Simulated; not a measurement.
Run report: HgIBr, single-point calculation

The run: single-point calculation of HgIBr (Cmc2₁, 6 atoms in the cell). Method and program: DFT PBEsol, scalar-relativistic, plane waves, PAW, no spin polarisation.

The structure derives from a Materials Project entry. Figures and captions count atoms from 1; the log counts them from 0 in places.

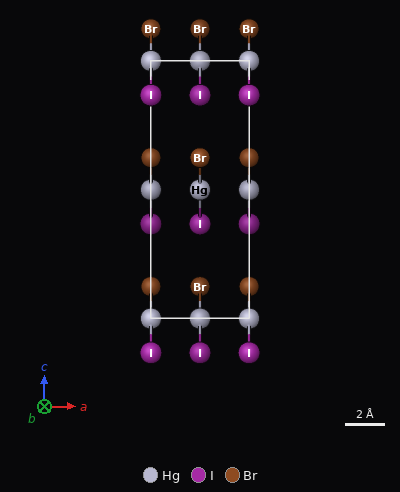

Figure 1. The structure (ball-and-stick view of the cell 2 times as large as that of the calculation, set on its symmetry axes, along the b axis). Near neighbours in the crystal (not all of them lie inside the picture): Hg has 1 Br at 2.49 Å and 1 I at 2.64 Å; I has 1 Hg at 2.64 Å; Br has 1 Hg at 2.49 Å.

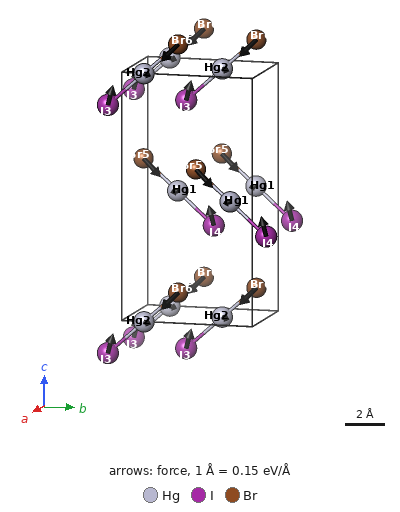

Figure 2. Forces on the atoms as black arrows (ball-and-stick view of the cell 2 times as large as that of the calculation, set on its symmetry axes, seen slightly off an axis; atoms are numbered from 1 in the order of the input). The largest act on Br5, Br6 (0.20 eV/Å); I3, I4 (0.17 eV/Å); Hg1, Hg2 (0.06 eV/Å). The geometry is not a stationary point of this energy.

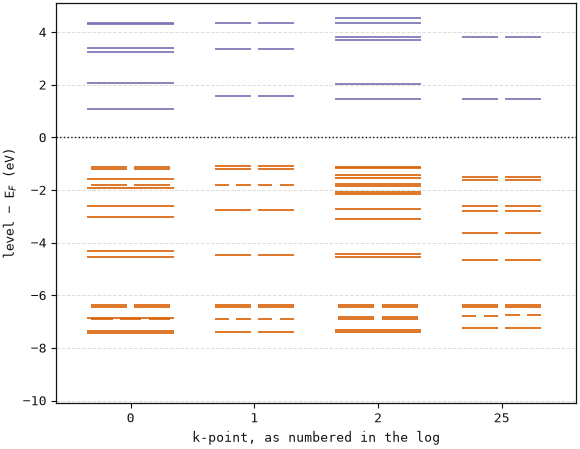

Figure 3. Kohn–Sham levels near the Fermi level (dotted) at the few k-points that the log prints; levels within 0.02 eV of each other stand side by side. Among these points the highest filled and lowest empty levels are 2.19 eV apart, which is the gap on the mesh.

The input that produced these results follows, with the program's output.

### The input
```yaml
crystal:
  lattice:
    - [2.5180209688, -3.5630538295, 0.0]
    - [2.5180209688, 3.5630538295, 0.0]
    - [0.0, 0.0, 13.22607505]
  atoms:
    - { symbol: Hg, position: [0.82972436, 0.17027564, 0.50121829] }
    - { symbol: Hg, position: [0.17027564, 0.82972436, 0.00121829] }
    - { symbol: I, position: [0.89450345, 0.10549655, 0.13395965] }
    - { symbol: I, position: [0.10549655, 0.89450345, 0.63395965] }
    - { symbol: Br, position: [0.56817029, 0.43182971, 0.37682106] }
    - { symbol: Br, position: [0.43182971, 0.56817029, 0.87682106] }
basis:
  ecutwfc: 420
  fft_grid_basis: typed
kpoints:
  mp_grid: { grid: [6, 6, 2] }
hamiltonian:
  xc: pbesol
scf:
  occupations: { method: gaussian, width: 0.05 }
output:
  forces: true
  stress: true
  eigenvalues: true
  bader: true
  write_density: true
  volumetric_format: npy
```

Command:
```bash
dft run input.yaml --threads 2 --pin off --max-ram 4096MiB --backend cpu --events-out ev --progress --plain --runs-dir out
```

### The program's output
```
Engine: dft, aarch64-unknown-linux-gnu
Pseudopotentials: kind: paw
Pseudopotential: Hg, paw, valence charge 20, recommended cutoff 420 eV (normal), Hg.paw
Pseudopotential: I, paw, valence charge 17, recommended cutoff 420 eV (normal), I.paw
Pseudopotential: Br, paw, valence charge 7, recommended cutoff 420 eV (normal), Br.paw
Functional definition: PBEsol
  exchange = pbesol_x
  correlation = pbesol_c
Crystal: 6 atoms, lattice volume = 237.325 Å³
Basis set: ecut = 420 eV, 4659 PW (Γ), exchange–correlation on 60×60×180 points (8 copies of the dense FFT grid, shifted against one another)
Bands: 53, of which v1, the nominal top of the filled ones, is band 44 counted from 1 (43 counted from 0)
Symmetry: 4 space group operations
Space group: Cmc21 (ITA 36), of the structure as read, at distance tolerance 6.2e-5 Å
k-points: 26 of 72
Non-local potential: Hg, projectors of the file, l = 0: 3, l = 1: 2, l = 2: 2, l = 3: 1
Non-local potential: I, projectors of the file, l = 0: 2, l = 1: 2, l = 2: 2, l = 3: 2
Non-local potential: Br, projectors of the file, l = 0: 2, l = 1: 2, l = 2: 2
PAW form: soft (Blöchl's): semilocal exchange-correlation on the pseudo side does not see the compensation charge
PAW frozen core: Hg, regenerated for the run's functional, and the local potential with it (the file was generated under x = pbe(κ = 0.804, μ = 0.2195149727645171), c = pbe(β = 0.06672455060314922))
PAW frozen core: I, regenerated for the run's functional, and the local potential with it (the file was generated under x = pbe(κ = 0.804, μ = 0.2195149727645171), c = pbe(β = 0.06672455060314922))
PAW frozen core: Br, regenerated for the run's functional, and the local potential with it (the file was generated under x = pbe(κ = 0.804, μ = 0.2195149727645171), c = pbe(β = 0.06672455060314922))
PAW one-centre angular grid: Hg, 590 points (default); XC on 64 Gauss nodes
PAW one-centre angular grid: I, 590 points (default); XC on 64 Gauss nodes
PAW one-centre angular grid: Br, 110 points (default); XC on 64 Gauss nodes
Initial density: superposition of atomic densities (neutral atoms: chi_scale 0, normalization atom), corrected by the library's trained network
Initial wavefunctions: pseudopotential atomic-orbital guess
Functional: x = pbesol(κ = 0.804, μ = 0.12345679012345678), c = pbesol(β = 0.046)
SCF iter   1: F=—  HF=-47675.611916 eV  |F-HF|=—  |Δ(HF+E_count)|=         —  Δρ=2.03e-3  dr2=1.00e-2  ethr=1.77e-3  ⟨swp⟩=9.3  Hψ=6214  notcnv=0  defer=43
preconditioner: auto → Resta (q_TF=auto, 2.312 Å⁻¹)  ε∞=3.8  [insulator: Δε(μ)=2.204 eV  Ē_g=10.436 eV  σ=0.050 eV  W_gap=1.00  n_scr=50 (ndim 8)  ℏωp=17.4 eV  f_vac=0.185  D(μ)=0.00/eV (n_scr^D=0)  ε∞_Penn≈3.8]
SCF iter   2: F=—  HF=-47675.614166 eV  |F-HF|=—  |Δ(HF+E_count)|=   2.25e-3  Δρ=1.12e-3  dr2=4.66e-3  ethr=1.14e-5  ⟨swp⟩=2.8  Hψ=3025  notcnv=0  defer=63
SCF iter   3: F=—  HF=-47675.613543 eV  |F-HF|=—  |Δ(HF+E_count)|=   6.22e-4  Δρ=3.80e-4  dr2=3.38e-4  ethr=5.30e-6  ⟨swp⟩=2.0  Hψ=1899  notcnv=0  defer=38
automatic band count: iteration 3 solves 52 bands in place of 53: the levels show a gap, and the empty bands left out lie too high to hold charge; the band table lists the bands solved (type scf.n_extra_bands for more)
SCF iter   4: F=—  HF=-47675.613630 eV  |F-HF|=—  |Δ(HF+E_count)|=   8.63e-5  Δρ=1.11e-4  dr2=3.75e-5  ethr=3.84e-7  ⟨swp⟩=2.0  Hψ=2175  notcnv=0  defer=38
SCF iter   5: F=—  HF=-47675.613600 eV  |F-HF|=—  |Δ(HF+E_count)|=   3.00e-5  Δρ=3.82e-5  dr2=6.65e-6  ethr=4.27e-8  ⟨swp⟩=2.0  Hψ=1936  notcnv=0  defer=38
SCF iter   6: F=—  HF=-47675.613606 eV  |F-HF|=—  |Δ(HF+E_count)|=   6.02e-6  Δρ=1.11e-5  dr2=5.46e-7  ethr=7.55e-9  ⟨swp⟩=2.0  Hψ=1867  notcnv=0  defer=38
SCF iter   7: F=-47675.613606 eV  HF=-47675.613606 eV  |F-HF|=2.56e-8  |Δ(HF+E_count)|=   6.23e-7  Δρ=3.29e-6  dr2=4.47e-8  ethr=1.14e-10  ⟨swp⟩=12.8  Hψ=6393  notcnv=0
SCF 1 converged in 7 iterations: F = -47675.613606 eV  dr2 = 4.47e-8
  greatest PAW one-centre occupation: 1.000 electrons in one spin orbital (limit 2), on the Hg atom at site 1 (counted from 0), in its partial waves of l = 0
SCF converged after 7 iterations
Free energy (F): -47675.613606 eV
Harris-Foulkes:  -47675.613606 eV  (|F-HF|=2.56e-8)
Internal energy: -47675.613606 eV  (E = F + TS)
E sigma→0 (E₀):  -47675.613606 eV
Fermi energy:    4.582606 eV
--- Per-component energies (eV) ---
  E_band       = -2015.031567
  E_kinetic    = 1846.801302
  E_local      = -13523.501678  (includes V_loc(G=0)·N_el)
  E_nonlocal   = 117.056327
  E_hartree    = 6134.257704
  E_xc         = -1209.897564
  E_vxc        = -980.703101  (∫ρ·V_xc dr)
  E_paw        = -33479.790211  (= ΣΔE_a)
  E_vpaw       = -1743.200417  (= ΣTr[D̂ρ^β])
  E_aug_tail   = 0.001805  (compensation charges beyond the density's cutoff)
  E_ewald      = -7562.207420
  E_core_change = 1.666127  (= ΣΔE_core)
  E_smearing   = -0.000000  (= −TS)
  E_closure    = -0.000000  (closes the sum)
  Σ components = -47675.613606   (vs F -47675.613606, Δ=0.00e0)
--- Forces (eV/Å), atoms counted from 1 ---
  atom   1  Hg    -0.00000000     0.05985703     0.01740695
  atom   2  Hg     0.00000000    -0.05985703     0.01740695
  atom   3  I      0.00000000    -0.04221620    -0.16230897
  atom   4  I     -0.00000000     0.04221620    -0.16230897
  atom   5  Br     0.00000000    -0.14086135     0.14490550
  atom   6  Br    -0.00000000     0.14086135     0.14490550
  max |Σ_I F_I| component: 6.96e-6 eV/Å
--- Stress (GPa, compression-positive) ---
       -0.683812       0.000000      -0.000000
        0.000000      -1.097340       0.000000
       -0.000000       0.000000      -1.032826
  P = ⅓ Tr σ = -0.9380 GPa (-9.380 kbar)
--- Band table (eV; the first three rows and the last of 26) ---
  k-point 0: bands = ["-110.1919", "-110.1919", "-58.7289", "-58.7289", "-58.5363", "-58.5363", "-58.5321", "-58.5321", "-40.2950", "-40.2950", "-40.2271", "-40.2271", "-40.2232", "-40.2232", "-40.0352", "-40.0351", "-40.0346", "-40.0346", "-10.2335", "-10.2144", "-8.1047", "-8.0531", "-2.8486", "-2.7699", "-2.3123", "-2.3023", "-2.3009", "-2.2897", "-1.8745", "-1.8737", "-1.7860", "-1.7836", "0.0220", "0.2557", "1.5621", "1.9928", "2.6558", "2.7542", "2.7732", "3.0141", "3.3702", "3.3772", "3.4681", "3.4709", "5.6786", "6.6650", "7.8385", "7.9721", "8.9031", "8.9467", "11.2722", "11.3018"]
  k-point 1: bands = ["-110.1919", "-110.1919", "-58.7289", "-58.7289", "-58.5363", "-58.5363", "-58.5321", "-58.5321", "-40.2950", "-40.2950", "-40.2271", "-40.2271", "-40.2232", "-40.2232", "-40.0351", "-40.0351", "-40.0346", "-40.0346", "-10.2240", "-10.2240", "-8.0790", "-8.0790", "-2.8082", "-2.8082", "-2.3020", "-2.3020", "-2.3016", "-2.3016", "-1.8741", "-1.8741", "-1.7848", "-1.7848", "0.1193", "0.1193", "1.8243", "1.8243", "2.7636", "2.7636", "2.7652", "2.7652", "3.3738", "3.3738", "3.4858", "3.4858", "6.1664", "6.1664", "7.9261", "7.9261", "8.9258", "8.9258", "11.1481", "11.1481"]
  k-point 2: bands = ["-110.1919", "-110.1919", "-58.7289", "-58.7289", "-58.5363", "-58.5363", "-58.5321", "-58.5321", "-40.2950", "-40.2950", "-40.2271", "-40.2271", "-40.2231", "-40.2231", "-40.0351", "-40.0351", "-40.0346", "-40.0346", "-10.2101", "-10.1945", "-8.0640", "-8.0224", "-2.8264", "-2.7492", "-2.3100", "-2.3011", "-2.2614", "-2.2512", "-1.8716", "-1.8702", "-1.7867", "-1.7847", "0.0278", "0.1403", "1.4852", "1.8787", "2.4290", "2.4949", "2.7300", "2.8257", "3.0256", "3.1597", "3.4156", "3.4721", "6.0261", "6.6226", "8.2830", "8.3852", "8.9477", "9.1042", "10.7817", "11.4802"]
  k-point 25: bands = ["-110.1919", "-110.1919", "-58.7290", "-58.7290", "-58.5364", "-58.5364", "-58.5322", "-58.5322", "-40.2951", "-40.2951", "-40.2268", "-40.2268", "-40.2230", "-40.2230", "-40.0350", "-40.0350", "-40.0347", "-40.0347", "-10.0835", "-10.0835", "-7.8237", "-7.8237", "-2.6557", "-2.6557", "-2.1991", "-2.1991", "-2.1831", "-2.1831", "-1.8503", "-1.8503", "-1.7994", "-1.7994", "-0.0823", "-0.0823", "0.9321", "0.9321", "1.7958", "1.7958", "1.9840", "1.9840", "2.9526", "2.9526", "3.0867", "3.0867", "6.0424", "6.0424", "8.4097", "8.4097", "9.6970", "9.6970", "10.1850", "10.1850"]
--- Bader charges: 6 sites ---
  site symbol  charge [e]  shift [e]
     0     Hg      0.4856     0.0030
     1     Hg      0.4856     0.0030
     2      I     -0.1451     0.0010
     3      I     -0.1451     0.0010
     4     Br     -0.3405     0.0019
     5     Br     -0.3405     0.0019
  estimated error of the sums over rays = 3.6e-4 e
```

### Key numbers

```csv
quantity,value
outcome,converged
space group (tolerance 0.01 Å),Cmc2₁ (36)
electrons treated,88
free energy,−47675.6136 eV
Fermi energy,4.583 eV
gap on the k-point mesh,2.19 eV
pressure,−0.94 GPa
largest force (length of the vector),0.202 eV/Å
hardware,"2 threads of Arm Neoverse V2, 24 GiB of memory available, shared host"
wall time,31 s (CPU time 61 s)
peak memory,0.57 GiB
```

Spin–orbit coupling is left out, which matters for Hg.
